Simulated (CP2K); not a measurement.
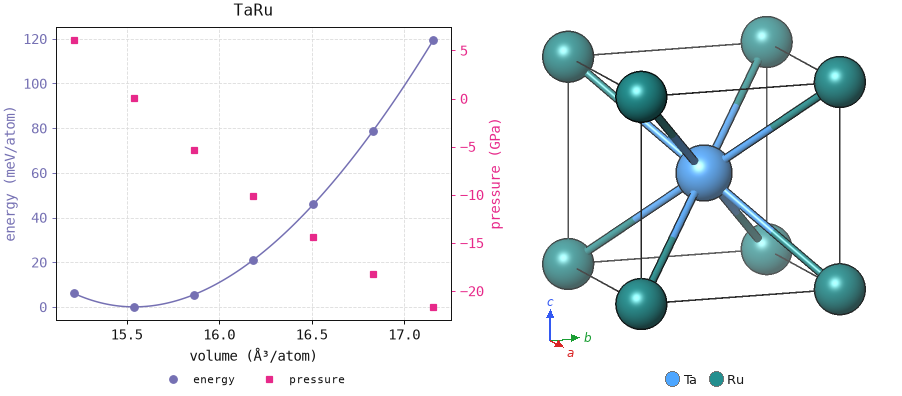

Figure. Energy and pressure against volume for TaRu, space group Pm-3m (No. 221). The conventional cell is drawn beside the plot.

A third-order Birch–Murnaghan fit gives V0 = 15.54 Å³/atom, B0 = 272 GPa and B′ = 4.4. The energy is 6 meV/atom at volume 15.21 Å³/atom and 119 meV/atom at 17.16 Å³/atom; the lowest computed point is at volume 15.54 Å³/atom (0 meV/atom), and no other minimum shows. The pressure falls from 6.05 GPa at volume 15.21 Å³/atom to −21.66 GPa at 17.16 Å³/atom, and changes sign near 15.54 Å³/atom.

Calculation (CP2K 2026.2): DFT in Gaussian orbitals with a plane-wave density, no spin polarisation; energies at scaled volumes of the given cell, shape and fractions fixed, counted from the fit's minimum, third-order Birch-Murnaghan fit. Level: PBEsol.

- k mesh: 8×8×8
- occupations: Fermi–Dirac
- smearing width: 0.05 eV
- potentials: GTH PBE with UZH TZVP basis
- density cutoff: 6123 eV
- program settings: ngrids 5, basis sets Ta TZVP-MOLOPT-PBE-GTH-q13, basis sets Ru TZVP-MOLOPT-PBE-GTH-q16, cutoff ry 450 Ry, rel cutoff ry 60 Ry

Cell as given: a = 3.187 Å, b = 3.187 Å, c = 3.187 Å, α = 90.00°, β = 90.00°, γ = 90.00°; 2 atoms.

Timing: the PBEsol equation of state behind this (2 atoms in its input) took 7.5 min of wall time on one thread of Arm Neoverse V1. The host was shared with other jobs, which can slow a run.
